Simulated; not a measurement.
# CaO (Fm-3m): V_Ca-H, q = +1, part 2 of 2

Wanted: the geometry of V_Ca-H at charge +1 in CaO (Fm-3m), and the states that it brings. We take a cell of 54 host atoms with 1 Ca taken out and 1 H put in.

Plane-wave PAW DFT, r2SCAN; relaxation and single points of a defect supercell at fixed charge in a uniform background.

So far: Set-up; Relaxation, r2SCAN.

### Step 2. Relaxation, r2SCAN (continued)

Level of this step: plane-wave PAW DFT, r2SCAN; relaxation of all atoms of a defect supercell at fixed charge in a uniform background; PAW set soft_1.

Step by step:

| step | energy less that of the first step (eV) | largest force component (eV/Å) |
| --- | --- | --- |
| 1 | 0.0000 | 2.2277 |
| 2 | -0.7804 | 0.9792 |
| 3 | -1.0471 | 0.7720 |
| 4 | -1.0647 | 0.0285 |
| 5 | -1.0647 | 0.0286 |
| 6 | -1.0654 | 0.0161 |

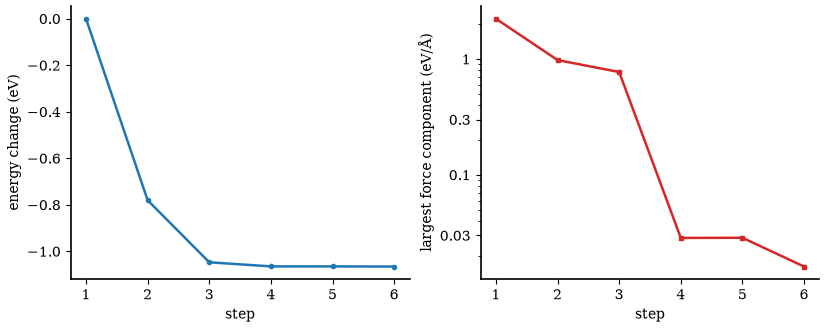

Energy and largest force along the relaxation.

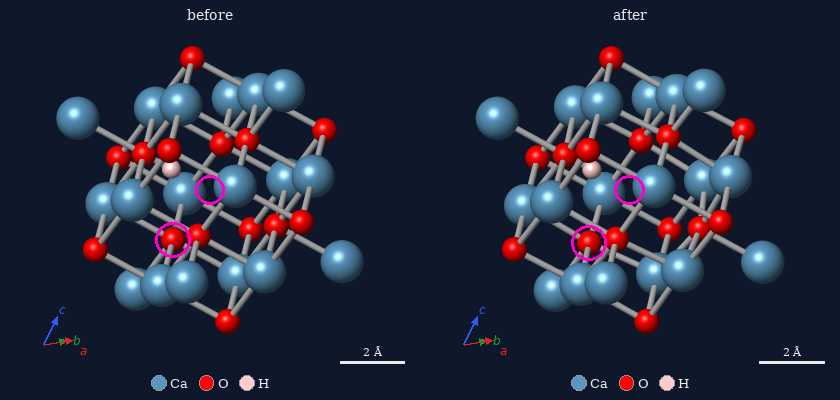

Before and after: the atoms that start within 5 Å of the centre. O32, which moves most, is ringed if it is among them. A ring with no atom in it marks the empty centre.

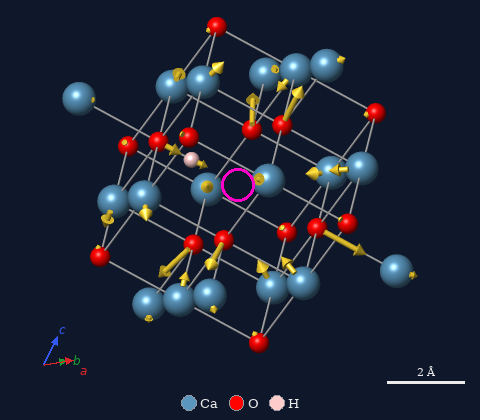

Displacements in the relaxation from the typed sites near the centre, exaggerated, the mean shift taken out; the longest in the cell stands for 0.16 Å. A ring marks the centre wherever it is empty.

The atoms that moved most (Å, from the sites as typed, ahead of the random displacement, the mean shift of all atoms taken out):

| atom | dx | dy | dz | length |
| --- | --- | --- | --- | --- |
| O32 | 0.001 | -0.162 | -0.025 | 0.164 |
| O44 | -0.162 | 0.002 | -0.024 | 0.164 |
| O50 | 0.000 | 0.000 | 0.161 | 0.161 |
| O34 | 0.158 | -0.002 | -0.023 | 0.159 |
| O46 | -0.002 | 0.157 | -0.023 | 0.159 |
| Ca13 | 0.045 | 0.000 | -0.061 | 0.076 |
| Ca37 | 0.000 | 0.045 | -0.061 | 0.075 |
| Ca33 | 0.001 | -0.070 | 0.016 | 0.072 |

The largest force component ends at 0.0161 eV/Å, within the tolerance of 0.02 eV/Å. The energy fell by 1.07 eV, counted from the randomly displaced start.

The atoms nearest to the centre after the run:

| atom | distance (Å) |
| --- | --- |
| H54 | 1.366 |
| O28 | 2.339 |
| O46 | 2.555 |
| O44 | 2.555 |
| O50 | 2.556 |
| O32 | 2.560 |
| O34 | 2.561 |
| Ca13 | 3.310 |
| Ca37 | 3.314 |
| Ca15 | 3.322 |
| Ca39 | 3.327 |
| Ca9 | 3.336 |
| Ca49 | 3.337 |
| Ca21 | 3.343 |
| Ca52 | 3.343 |

Neighbours of the added atoms: H54: O28 0.97, Ca45 2.67, Ca47 2.67 Å.

### Step 3. Single point on the relaxed structure

The relaxed structure is kept and the sampling changed to a 2×2×2 shifted mesh. This run also reports how far each state near the gap is spread, and the spin density at the nuclei.

The sampling is now a 2×2×2 shifted mesh.

Input file qp1_M2.point/input.yaml:

```yaml
crystal:
  checkpoint: "../qp1_M2.relax.run"
  host: checkpoint
total_charge: 1
basis:
  ecutwfc: 500
  xc_grid: 2
hamiltonian:
  xc: r2scan
  pseudopotentials: { kind: paw, paw: { folder: soft_1 } }
kpoints:
  mp_grid: { grid: [2, 2, 2], shift: [0.5, 0.5, 0.5] }
magnetization:
  spin_polarized: true
  initial_magnetization: 2
  spin_locking: { lock_magnetization: hard }
scf:
  occupations: { method: fermi_dirac, width: 0.01 }
  max_iter: 60
output:
  forces: true
  eigenvalues: true
  charged_corrections:
    epsilon: 3.85
    static_epsilon: 16.67
    defect_position: [0.666667, 0.666667, 0.333333]
  eigenstates: { localisation: true }
  populations: true
  efg: {}
checkpoint:
  read: "../qp1_M2.relax.run"
  write: "../qp1_M2.point.run"
  compress: false
  write_wavefunctions: false
  write_every: 100000
```

Run with:

```sh
$ dft run input.yaml --threads 4 --pin off --max-ram 15073MiB --backend cpu --events-out ev --progress --plain --runs-dir out
```

Numbers of over 12 decimals in the logs are rounded to 6 here.

The program printed:

```text
[...]
crystal.checkpoint: the structure is that of <dir>, a `relax` run, at its step 6: its result, under r2scan at a charge of 1 e; 54 atoms read, 0 with a starting moment; crystal.structure_sha256 for this input is
[...]
Crystal: 54 atoms, lattice volume = 744.345 Å³
Basis set: ecut = 500 eV, 18883 PW (Γ), exchange–correlation on 150×150×150 points (8 copies of the dense FFT grid, shifted against one another)
Bands: 266, of which v1, the nominal top of the filled ones, is band 211 counted from 1 (210 counted from 0)
Symmetry: 1 space group operations
[...]
k-points: 4 of 8 (time reversal used)
[...]
Stability of the state it starts from, as read at its close in the collinear treatment: not read, because the mixer in use, unlike msr1, does not test its closes by its own steps (another_mixer); its run was given moments
Starting moments: Σ|m| = 2 μB on 54 of 54 sites; this step starts from the density that it was given
[...]
SCF iter  15: F=-62835.135353 eV  HF=-62835.135353 eV  |F-HF|=1.92e-9  |Δ(HF+E_count)|=   2.85e-8  Δρ=1.06e-6 (↑7.27e-7 ↓1.06e-6)  dr2=1.39e-8  dr2_τ=2.81e-10  dr2_m=8.45e-10  M=2.000 μB ∫|m|=2.356 μB  ethr=1.06e-11  ⟨swp⟩=3.0  Hψ=4469  notcnv=0
SCF 1 converged in 15 iterations: F = -62835.135353 eV  dr2 = 1.39e-8
[...]
this state was not tested for a lower state beside it, because the mixer in use, unlike msr1, does not test its closes by its own steps (another_mixer; see scf.mixing.algorithm and scf.lower_state_search)
SCF converged after 15 iterations
Magnetization: 2.0000 μB (212.0000 up, 210.0000 down)
Absolute magnetization: 2.3598 μB (∫|ρ↑−ρ↓|, with the PAW one-centre terms)
[...]
Per-site moments (μB) at R_I (Å): [(0.000941402, 0.933632), (0.081804, 0.988606), (-0.00152683, 0.988517), [... 51 left out ...]
Free energy (F): -62835.135353 eV
[...]
Internal energy: -62835.131826 eV  (E = F + TS)
E sigma→0 (E₀):  -62835.133590 eV
Entropy (-TS):   -0.003527 eV (-0.065 meV/atom)
Fermi energy:    6.903094 (↑ 9.270694, ↓ 6.901939) eV
[...]
--- Forces (eV/Å), atoms counted from 1 ---
  atom   1  Ca    -0.05334129    -0.05361907     0.01907539
  atom   2  O     -0.02624512    -0.02751474    -0.01003405
  [... 10 atoms left out ...]
  atom  13  Ca    -0.03230273     0.00859009     0.08160885
  [... 1 atom left out ...]
  atom  15  Ca     0.00974197     0.04543378     0.01615981
  [... 12 atoms left out ...]
  atom  28  O      0.00441953    -0.00203383     0.00516810
  [... 3 atoms left out ...]
  atom  32  O     -0.02786345     0.05226581     0.00305279
  [... 1 atom left out ...]
  atom  34  O     -0.03905615     0.01740008    -0.00020402
  [... 2 atoms left out ...]
  atom  37  Ca     0.01125907    -0.03153784     0.08217851
  [... 6 atoms left out ...]
  atom  44  O      0.05096309    -0.02792675     0.00384315
  [... 1 atom left out ...]
  atom  46  O      0.01985081    -0.03742993     0.00081152
  [... 3 atoms left out ...]
  atom  50  O      0.01280228     0.01038088    -0.03994218
  [... 3 atoms left out ...]
  atom  54  H      0.00375889    -0.00197711     0.00746096
  max |Σ_I F_I| component: 3.48e-2 eV/Å
--- PAW observables at the nuclei: V_zz in 10²¹ V/m², potentials from the cell's mean, atoms counted from 1 ---
  [... 24 lines on atoms farther from the defect left out ...]
  atom  13  Ca V_zz =    +0.981702   η = 0.1111   by run symmetry: allowed
            electrostatic potential = -2216.306224 V   contact ρ = 41613.822835 e/Å³   contact ρ_s (e/Å³): all electrons -0.081494, valence -0.084189
  [... 2 lines on atoms farther from the defect left out ...]
  atom  15  Ca V_zz =    +0.937810   η = 0.0235   by run symmetry: allowed
[...]
atom  28  O  V_zz =   +13.186460   η = 0.0043   by run symmetry: allowed
[...]
atom  32  O  V_zz =    +3.807419   η = 0.1052   by run symmetry: allowed
[...]
atom  34  O  V_zz =    +4.481500   η = 0.0916   by run symmetry: allowed
[...]
atom  37  Ca V_zz =    +0.981277   η = 0.1040   by run symmetry: allowed
[...]
atom  44  O  V_zz =    +3.777304   η = 0.1065   by run symmetry: allowed
[...]
atom  46  O  V_zz =    +4.454994   η = 0.0927   by run symmetry: allowed
[...]
atom  50  O  V_zz =    +5.541155   η = 0.0041   by run symmetry: allowed
[...]
atom  54  H  V_zz =    +4.077831   η = 0.0002   by run symmetry: allowed
[...]
--- Charged-cell corrections in eV (Makov–Payne, q = +1.000 e, ε = 3.850 of the electrons, 16.670 with the ions) ---
[...]
E_corr1          = +0.595995  (monopole, q²α_M/2εL)
  F Makov-Payne    = n/a  (the rows are of the electrons' constant alone; dft place-levels tells what screens the charge)
[...]
--- Band table (eV; the first three rows and the last of 8) ---
[...]
[... further k-points left out ...]
--- Löwdin populations: 54 sites ---
  site symbol       q [e]    m [muB]
     0     Ca      8.3261    -0.0031
     1      O      7.3191     0.0864
  [... 10 atoms left out ...]
    12     Ca      8.3250    -0.0039
  [... 1 atom left out ...]
    14     Ca      8.3249    -0.0041
  [... 12 atoms left out ...]
    27      O      7.0685     0.0023
  [... 3 atoms left out ...]
    31      O      7.2574     0.2094
  [... 1 atom left out ...]
    33      O      7.2462     0.2288
  [... 2 atoms left out ...]
    36     Ca      8.3250    -0.0039
  [... 6 atoms left out ...]
    43      O      7.2580     0.2084
  [... 1 atom left out ...]
    45      O      7.2467     0.2279
  [... 3 atoms left out ...]
    49      O      7.2312     0.2558
  [... 3 atoms left out ...]
    53      H      0.6306    -0.0021
  spilling = 0.017621 (of n_electrons = 422.000000)
```

The job ended after 4.4 min (4 threads of Arm Neoverse V2, shared host; peak memory 5.2 GiB; 16 min of CPU time).

In the SCF lines HF is the Harris–Foulkes energy and dr2 the Hartree energy of the density residual, in eV; the loop may stop once dr2 is under the threshold and the program's other checks hold. Hψ counts applications of the Hamiltonian.

Under r2SCAN at a 2×2×2 shifted mesh the largest force component on this structure is 0.08 eV/Å.

States next to the filling edge at the first k-point, on the run's own zero (eigenstates.tsv). The participation number counts the atoms that a state is spread over, of 54; bands count from 0.

| spin | band | energy (eV) | occupation | participation | largest share on | share |
| --- | --- | --- | --- | --- | --- | --- |
| down | 204 | 6.695 | 1.00 | 24.3 | O44 | 0.07 |
| down | 205 | 6.707 | 1.00 | 25.6 | O53 | 0.07 |
| down | 206 | 6.735 | 1.00 | 19.5 | O32 | 0.10 |
| down | 207 | 6.820 | 1.00 | 13.7 | O50 | 0.21 |
| down | 208 | 6.870 | 0.96 | 18.4 | O50 | 0.15 |
| down | 209 | 6.876 | 0.93 | 16.0 | O34 | 0.12 |
| down | 210 | 7.027 | 0.00 | 20.1 | O50 | 0.15 |
| down | 211 | 7.053 | 0.00 | 16.1 | O34 | 0.11 |
| down | 212 | 11.890 | 0.00 | 42.8 | Ca5 | 0.04 |
| down | 213 | 11.905 | 0.00 | 44.0 | Ca21 | 0.03 |
| down | 214 | 11.935 | 0.00 | 43.9 | Ca3 | 0.03 |
| up | 206 | 6.581 | 1.00 | 24.2 | O22 | 0.07 |
| up | 207 | 6.593 | 1.00 | 22.0 | O51 | 0.09 |
| up | 208 | 6.594 | 1.00 | 24.0 | O40 | 0.06 |
| up | 209 | 6.741 | 1.00 | 24.7 | O20 | 0.06 |
| up | 210 | 6.861 | 1.00 | 25.0 | O26 | 0.06 |
| up | 211 | 6.866 | 1.00 | 25.1 | O51 | 0.06 |
| up | 212 | 11.891 | 0.00 | 42.8 | Ca5 | 0.04 |
| up | 213 | 11.905 | 0.00 | 44.1 | Ca21 | 0.03 |
| up | 214 | 11.935 | 0.00 | 43.9 | Ca3 | 0.03 |
| up | 215 | 12.376 | 0.00 | 40.9 | Ca29 | 0.06 |
| up | 216 | 12.396 | 0.00 | 41.5 | Ca29 | 0.05 |

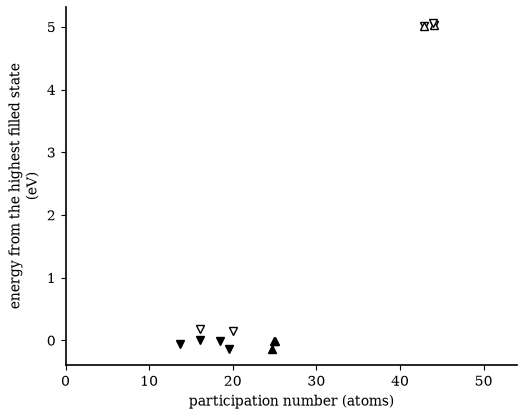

States next to the filling edge at the first k-point: energy against spread. Filled marks are occupied, open marks empty; triangles up and down are the spins.

Löwdin populations of the atoms near the centre, and their excess over far atoms of the same element, which can also hold differences between inequivalent host sites (the log counts sites from 0):

| atom | distance from the centre (Å) | electrons | excess |
| --- | --- | --- | --- |
| H54 | 1.37 | 0.631 | - |
| O28 | 2.34 | 7.068 | -0.262 |
| O46 | 2.55 | 7.247 | -0.083 |
| O44 | 2.55 | 7.258 | -0.072 |
| O50 | 2.56 | 7.231 | -0.099 |
| O32 | 2.56 | 7.257 | -0.073 |
| O34 | 2.56 | 7.246 | -0.084 |
| Ca13 | 3.31 | 8.325 | -0.005 |

The largest moments in the atoms' spheres: O50 0.23, O34 0.21, O46 0.21, O32 0.19, O44 0.19, O6 0.13 μB.

Isotropic hyperfine couplings from the contact spin densities (Fermi contact term with core polarisation, no dipolar part), the largest:

| atom | isotope | distance from the centre (Å) | contact spin density (e/Å³) | A (MHz) |
| --- | --- | --- | --- | --- |
| O50 | 17O | 2.56 | 0.214 | -9.6 |
| O34 | 17O | 2.56 | 0.197 | -8.9 |
| O46 | 17O | 2.55 | 0.197 | -8.8 |
| O32 | 17O | 2.56 | 0.180 | -8.1 |
| O44 | 17O | 2.55 | 0.179 | -8.0 |
| O6 | 17O | 7.16 | 0.125 | -5.6 |
| O4 | 17O | 5.36 | 0.0754 | -3.4 |
| O2 | 17O | 5.36 | 0.0739 | -3.3 |
| O36 | 17O | 5.36 | 0.0725 | -3.3 |
| O48 | 17O | 5.36 | 0.0720 | -3.2 |

From the caveats of place-levels on the r2SCAN run of this state at a 2×2×2 shifted mesh, each cut to its opening words:

- charge +1 (2 μB): it parts from the run at its places by a charge that spreads by about 2.7 Å along one vector (1.4 Å or more is wide), by its potential at epsilon 3.85, taken [...]
- charge +1 (2 μB): a band-filling correction moves a carrier to the host's band edge, which changes its energy by -0.137 eV
- charge +1 (2 μB): its alignment with the host at atomic sites is doubtful: the cell is too small to show whether the defect's potential has decayed: take a larger one
- charge +1 (2 μB): flagged: stability check not made

### Step 4. Results

```yaml
charge: +1
total_moment: 2.00 μB, locked in the input
energy_gained_in_the_first_finished_relaxation_of_this_state_as_set_up: 1.07 eV, from the start as set up
largest_displacement_from_the_places_given_at_the_start: 0.16 Å
atoms_nearest_to_the_centre: H 1.37, O 2.34, O 2.55, O 2.55, O 2.56, O 2.56, O 2.56 Å
states_at_the_filling_edge: filled in part
largest_moment_in_an_atom_s_sphere: 0.23 μB on O50; 1 other comes within a tenth of that
```

**Reading.** At charge +1 the cell relaxes by 1.07 eV from its start (a figure that depends in part on that start) in its first finished relaxation; after the last one (r2SCAN) atoms stand up to 0.16 Å from the places given at the start. place-levels (r2SCAN) holds charge +1 at 2 μB (lowest) and 0 μB (0.04 eV over the lowest), and puts (+1/0) at 0.00 eV (with band filling) above the valence top, with a gap of 4.20 eV. The energy fell by 1.065 eV from the randomly displaced start; against the sites as typed, O32 ends farthest off, by 0.16 Å, once the mean shift is taken out. Against a neutral run at the same places, place-levels reads the difference in charge as wide (2.71 Å where it is widest against the cell, wide from 1.44 Å); the carrier so read can be that of either run. Under r2SCAN at a 2×2×2 shifted mesh, some levels at the filling edge are filled in part, under a smearing of 0.01 eV. Under r2SCAN at a 2×2×2 shifted mesh, the place-levels run that reads this state adds a band-filling term of -0.14 eV, which it does where it finds carriers beyond a band edge of the host. Under r2SCAN the spin or a carrier reads as spread out; as far as it is, those hyperfine couplings shrink as the cell grows and aren't those of a centre alone. Limits: r2SCAN makes the gap too small and tends to spread out bound carriers.

[Logs are printed without paths, hosts, clocks, repeated set-up lines and the standing remarks that a program may print on its own settings, such as how far it seeks lower states.]

[Hosts, paths, dates, database ids (printed as entryN), source tags and the programs' standing remarks are cut or masked in the printed files.]

[A defect's name tells the site on which it was built; relaxed atoms can leave that site.]

[For some hosts the program warned that the k-mesh of the response run may be too coarse for force constants and the static dielectric constant; such warnings are not shown here.]
